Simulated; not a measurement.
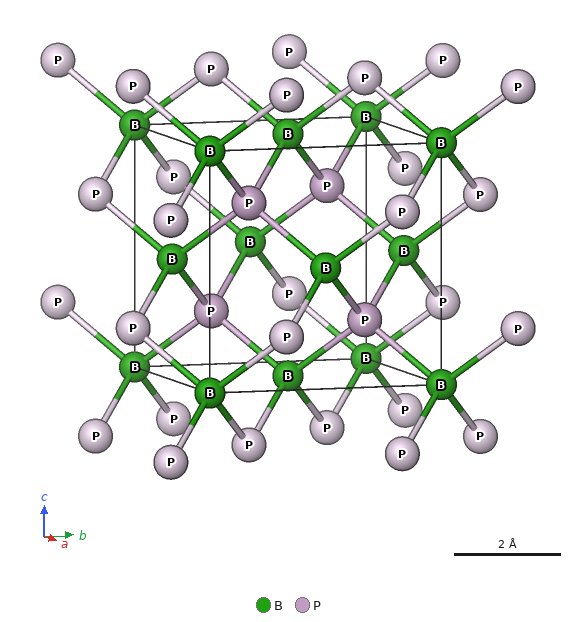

Figure 1. The structure (ball-and-stick view of the cell 4 times as large as that of the calculation, set on its symmetry axes, seen slightly off an axis; neighbours outside the cell are drawn fainter). Near neighbours in the crystal (not all of them lie inside the picture): B has 4 P at 1.99 Å; P has 4 B at 1.99 Å.

# Field-gradient calculation of BP

- system: BP (F-43m, 2 atoms in the cell)
- method: DFT, PBE, PAW with the program's default frozen-core files, scalar-relativistic, no spin polarisation

The structure derives from an entry of the Crystallography Open Database. Its volume is 1.04 times that of the source entry. It belongs to a series of runs on one base structure; here: volume scaled by 1.04, PAW files.

Input file:
```yaml
crystal:
  lattice:
    - [0.0, 2.2988586873, 2.2988586873]
    - [2.2988586873, 0.0, 2.2988586873]
    - [2.2988586873, 2.2988586873, 0.0]
  atoms:
    - { symbol: B, position: [0.0, 0.0, 0.0] }
    - { symbol: P, position: [0.75, 0.75, 0.75] }
kpoints:
  mp_grid: { grid: [15, 15, 15] }
scf:
  occupations: { method: fermi_dirac, width: 0.05 }
hamiltonian:
  xc: pbe
  pseudopotentials: { kind: paw }
output:
  forces: true
  stress: true
  eigenvalues: true
  efg: { contact_densities: true }
  write_density: true
  write_potential: true
  elf: true
  volumetric_format: npy
```

Command:
```bash
dft run input.yaml --threads 1 --pin off --max-ram 3072MiB --backend cpu --events-out ev --progress --plain --runs-dir out
```

The program's output:
```
Engine: dft, aarch64-unknown-linux-gnu
Pseudopotentials: kind: paw
Pseudopotential: B, paw, valence charge 3, recommended cutoff 420 eV (normal), B.paw
Pseudopotential: P, paw, valence charge 5, recommended cutoff 420 eV (normal), P.paw
Functional definition: PBE
  parameter kappa = 0.804
  parameter beta = 0.06672455060314922
  exchange = pbe_x(kappa = kappa, mu = beta*pi^2/3)
  correlation = pbe_c(beta = beta)
Crystal: 2 atoms, lattice volume = 24.298 Å³
Basis set: ecut = 420 eV, 531 PW (Γ), exchange–correlation on 48×48×48 points (8 copies of the dense FFT grid, shifted against one another)
Bands: 8, of which v1, the nominal top of the filled ones, is band 4 counted from 1 (3 counted from 0)
Symmetry: 24 space group operations
Space group: F-43m (ITA 216), of the structure as read, at distance tolerance 2.9e-5 Å
k-points: 120 of 3375 (time reversal used)
Non-local potential: B, projectors of the file, l = 0: 2, l = 1: 2, l = 2: 1
Non-local potential: P, projectors of the file, l = 0: 2, l = 1: 2, l = 2: 2
PAW form: soft (Blöchl's): semilocal exchange-correlation on the pseudo side does not see the compensation charge
PAW one-centre angular grid: B, 110 points (default); XC on 64 Gauss nodes
PAW one-centre angular grid: P, 110 points (default); XC on 64 Gauss nodes
Initial density: superposition of atomic densities (neutral atoms: chi_scale 0, normalization atom), corrected by the library's trained network
Initial wavefunctions: pseudopotential atomic-orbital guess
Functional: x = pbe(κ = 0.804, μ = 0.2195149727645171), c = pbe(β = 0.06672455060314922)
SCF iter   1: F=—  HF=-912.435034 eV  |F-HF|=—  |Δ(HF+E_count)|=         —  Δρ=1.55e-3  dr2=5.70e-4  ethr=1.77e-3  ⟨swp⟩=6.1  Hψ=8882  notcnv=0
preconditioner: auto → none  [insulator: Δε(μ)=1.293 eV  Ē_g=12.507 eV  σ=0.050 eV  W_gap=1.00  n_scr=0 (ndim 8)  ℏωp=21.3 eV  f_vac=0.000  D(μ)=0.00/eV (n_scr^D=0)  ε∞_Penn≈3.9]
SCF iter   2: F=—  HF=-912.435140 eV  |F-HF|=—  |Δ(HF+E_count)|=   1.06e-4  Δρ=8.96e-4  dr2=2.05e-4  ethr=7.13e-6  ⟨swp⟩=2.2  Hψ=2423  notcnv=0
SCF iter   3: F=—  HF=-912.435093 eV  |F-HF|=—  |Δ(HF+E_count)|=   4.68e-5  Δρ=4.01e-4  dr2=1.93e-5  ethr=2.57e-6  ⟨swp⟩=2.1  Hψ=1350  notcnv=0
SCF iter   4: F=—  HF=-912.435113 eV  |F-HF|=—  |Δ(HF+E_count)|=   1.95e-5  Δρ=1.48e-4  dr2=6.98e-6  ethr=2.42e-7  ⟨swp⟩=2.0  Hψ=1436  notcnv=0
SCF iter   5: F=—  HF=-912.435111 eV  |F-HF|=—  |Δ(HF+E_count)|=   1.71e-6  Δρ=5.36e-5  dr2=9.14e-7  ethr=8.72e-8  ⟨swp⟩=1.9  Hψ=1268  notcnv=0
SCF iter   6: F=-912.435111 eV  HF=-912.435111 eV  |F-HF|=6.27e-8  |Δ(HF+E_count)|=   2.39e-7  Δρ=1.65e-5  dr2=8.63e-8  ethr=1.25e-9  ⟨swp⟩=7.5  Hψ=7149  notcnv=0
SCF 1 converged in 6 iterations: F = -912.435111 eV  dr2 = 8.63e-8
  greatest PAW one-centre occupation: 0.773 electrons in one spin orbital (limit 2), on the P atom at site 1 (counted from 0), in its partial waves of l = 0
```

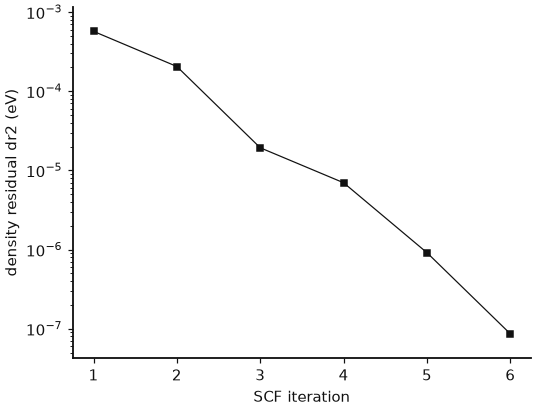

Figure 2. Convergence of the self-consistent field: density residual dr2 against the SCF iteration. The residual falls at every step.

```
SCF converged after 6 iterations
Free energy (F): -912.435111 eV
Harris-Foulkes:  -912.435111 eV  (|F-HF|=6.27e-8)
Internal energy: -912.435111 eV  (E = F + TS)
E sigma→0 (E₀):  -912.435111 eV
Entropy (-TS):   -0.000000 eV (-0.000 meV/atom)
Fermi energy:    9.372189 eV
--- Per-component energies (eV) ---
  E_band       = 19.164673
  E_kinetic    = 119.776556
  E_local      = -70.697057  (includes V_loc(G=0)·N_el)
  E_nonlocal   = 44.789528
  E_hartree    = 17.551873
  E_xc         = -94.207628
  E_vxc        = -99.683259  (∫ρ·V_xc dr)
  E_paw        = -647.864966  (= ΣΔE_a)
  E_vpaw       = -10.125230  (= ΣTr[D̂ρ^β])
  E_aug_tail   = 0.000000  (compensation charges beyond the density's cutoff)
  E_ewald      = -281.783416
  E_smearing   = -0.000000  (= −TS)
  E_closure    = 0.000000  (closes the sum)
  Σ components = -912.435111   (vs F -912.435111, Δ=0.00e0)
--- Forces (eV/Å), atoms counted from 1 ---
  atom   1  B     -0.00000000     0.00000000     0.00000000
  atom   2  P      0.00000000     0.00000000    -0.00000000
  max |Σ_I F_I| component: 3.15e-16 eV/Å
--- Stress (GPa, compression-positive) ---
       -4.923471       0.000000      -0.000000
        0.000000      -4.923471       0.000000
        0.000000       0.000000      -4.923471
  P = ⅓ Tr σ = -4.9235 GPa (-49.235 kbar)
--- PAW observables at the nuclei: V_zz in 10²¹ V/m², potentials from the cell's mean, atoms counted from 1 ---
  atom   1  B  V_zz =    +0.000000   η = 0.0000   by run symmetry: forbidden
            electrostatic potential = -325.310329 V   contact ρ = 486.103241 e/Å³
  atom   2  P  V_zz =    +0.000000   η = 0.0000   by run symmetry: forbidden
            electrostatic potential = -1494.906984 V   contact ρ = 16016.271185 e/Å³
--- Band table (eV; the first three rows and the last of 120) ---
  k-point 0: bands = ["-6.3751", "8.7356", "8.7356", "8.7356", "12.0847", "12.0847", "12.0847", "15.5180"]
  k-point 1: bands = ["-6.2975", "8.0984", "8.5992", "8.5992", "12.2732", "12.2732", "12.3239", "15.7735"]
  k-point 2: bands = ["-6.0661", "6.7362", "8.2782", "8.2782", "12.5734", "12.7161", "12.7161", "16.4736"]
  k-point 119: bands = ["-1.5479", "0.8624", "3.0880", "3.8249", "13.7117", "15.2099", "16.1168", "16.2439"]
```

File rho_z.tsv:
```
# z_ang	rho[e/angstrom^3]
# format = dft-planar-average/11
# lattice	0.000000000	2.298858687	2.298858687
# lattice	2.298858687	0.000000000	2.298858687
# lattice	2.298858687	2.298858687	0.000000000
# sites	2
# site	5	0.000000000	0.000000000	0.000000000
# site	15	3.448288031	3.448288031	3.448288031
0.000000	4.351643e-1
0.135462	3.871861e-1
0.270923	3.408159e-1
0.406385	2.993458e-1
0.541846	2.636205e-1
0.677308	2.342060e-1
0.812769	2.121758e-1
0.948231	1.986395e-1
1.083692	1.940716e-1
1.219154	1.982376e-1
1.354615	2.103339e-1
1.490077	2.286354e-1
1.625539	2.501993e-1
1.761000	2.718230e-1
1.896462	2.922291e-1
2.031923	3.135889e-1
2.167385	3.402348e-1
2.302846	3.749710e-1
2.438308	4.161780e-1
2.573769	4.578787e-1
2.709231	4.916879e-1
2.844692	5.090810e-1
2.980154	5.042652e-1
3.115616	4.773831e-1
```

File v_z.tsv:
```
# z_ang	v_es[eV]	v_tot[eV]
# format = dft-planar-average/11
# xc	pbe
# density_cutoff_ev	1680
# datasets	B=:simpson_from_first_knot:soft	P=:simpson_from_first_knot:soft
# lattice	0.000000000	2.298858687	2.298858687
# lattice	2.298858687	0.000000000	2.298858687
# lattice	2.298858687	2.298858687	0.000000000
# sites	2
# site	5	0.000000000	0.000000000	0.000000000
# site	15	3.448288031	3.448288031	3.448288031
0.000000	-2.201784e0	-1.433317e1
0.135462	-2.678455e-1	-1.190941e1
0.270923	1.738519e0	-9.301779e0
0.406385	3.797466e0	-6.618151e0
0.541846	5.845397e0	-3.996653e0
0.677308	7.647616e0	-1.695339e0
0.812769	8.951306e0	5.028246e-3
0.948231	9.661149e0	9.789005e-1
1.083692	9.856517e0	1.297984e0
1.219154	9.645717e0	1.062922e0
1.354615	9.002610e0	2.506654e-1
1.490077	7.803066e0	-1.237292e0
1.625539	6.005450e0	-3.419492e0
1.761000	3.759141e0	-6.123518e0
1.896462	1.367952e0	-9.032565e0
2.031923	-8.545387e-1	-1.184239e1
2.167385	-2.671786e0	-1.428465e1
2.302846	-3.993891e0	-1.617656e1
2.438308	-4.934777e0	-1.755174e1
2.573769	-5.626095e0	-1.850043e1
2.709231	-6.022653e0	-1.897246e1
2.844692	-5.940786e0	-1.882805e1
2.980154	-5.236579e0	-1.796898e1
3.115616	-3.931125e0	-1.641879e1
```

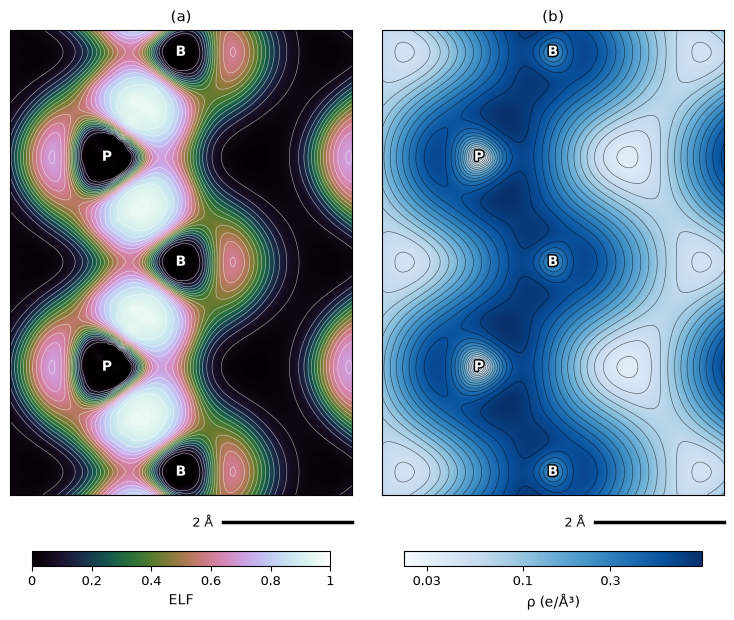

Figure 3. (a) electron localisation function; (b) valence electron density on the (110) plane of the conventional cell. Atoms in the plane: B and P. Away from the nuclei the density in this plane falls to 0.03 e/Å³ at its lowest. In a PAW calculation such maps are meaningful between the atoms, not at the nuclei.

Results in brief:

| quantity | value |
| --- | --- |
| outcome | converged |
| space group (tolerance 0.01 Å) | F-43m (216) |
| electrons treated | 8 |
| free energy | −912.4351 eV |
| Fermi energy | 9.372 eV |
| pressure | −4.92 GPa |
| field gradient V_zz (10²¹ V/m²) | zero at all sites |
| largest force (length of the vector) | under 0.001 eV/Å |
| hardware | 1 thread of Arm Neoverse V1, 112 GiB of memory available, shared host |
| wall time | 5.7 s |
| peak memory | 0.33 GiB |
